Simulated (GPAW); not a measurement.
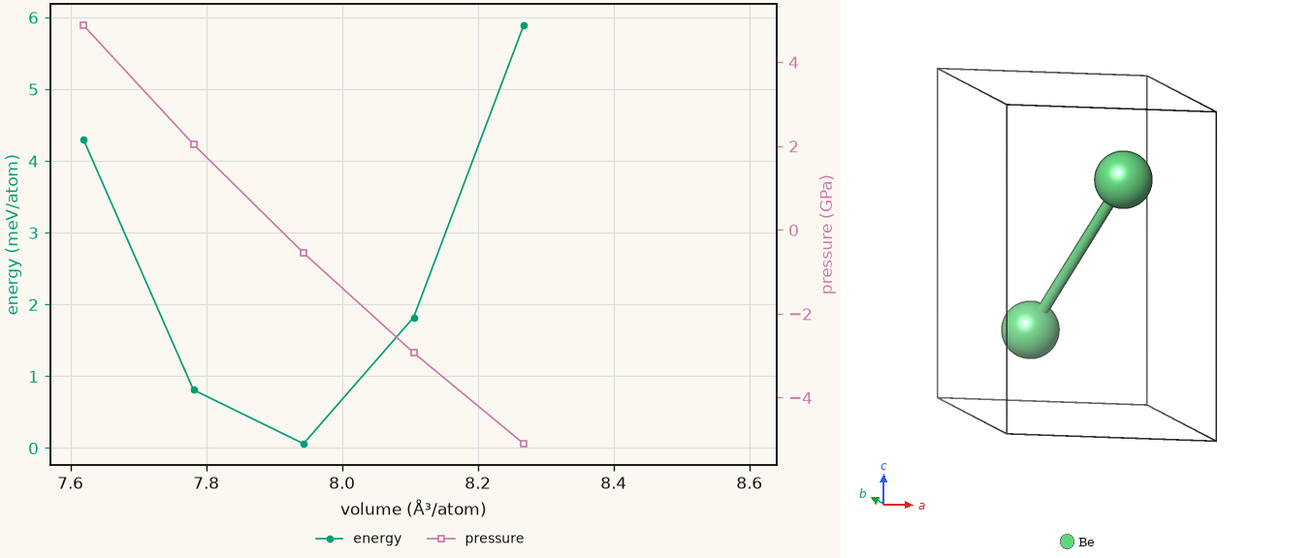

Plotted: energy and pressure against volume for Be, space group P6_3/mmc (No. 194). The conventional cell is drawn beside the plot.

The given structure:
```cif
data_structure
_symmetry_space_group_name_H-M 'P 1'
_symmetry_Int_Tables_number 1
_cell_length_a 2.2853
_cell_length_b 2.2853
_cell_length_c 3.5842
_cell_angle_alpha 90.000
_cell_angle_beta 90.000
_cell_angle_gamma 120.000
_cell_volume 16.21
loop_
_atom_site_label
_atom_site_type_symbol
_atom_site_fract_x
_atom_site_fract_y
_atom_site_fract_z
_atom_site_occupancy
Be1 Be 0.66667 0.33333 0.75000 1
Be2 Be 0.33333 0.66667 0.25000 1
```

Computed with GPAW 26.7.0: PAW DFT in plane waves, on a grid or in atomic orbitals, no spin polarisation; energies at scaled volumes of the given cell, shape and fractions fixed, counted from the fit's minimum, third-order Birch-Murnaghan fit. Level: PBE.

- k mesh: 11×11×6
- occupations: Fermi–Dirac
- smearing width: 0.05 eV
- potentials: PAW data sets made by gpaw setup for the functional
- wave cutoff: 800 eV
- program settings: basis pw

The points at volume 8.4297 Å³/atom and 8.5918 Å³/atom are left out of the plot. What values does the calculation give there?

```csv
volume (Å³/atom),energy (meV/atom),pressure (GPa)
8.4297,12.06,-7.09
8.5918,20.16,-8.92
```

Caveats: shape and atomic fractions are frozen while scaling, which makes layered, chain and framework solids too stiff.

Cost: a run of the PBE equation of state behind this (2 atoms in its input) needed 64 s on one thread of Arm Neoverse V1. The host was shared with other jobs.
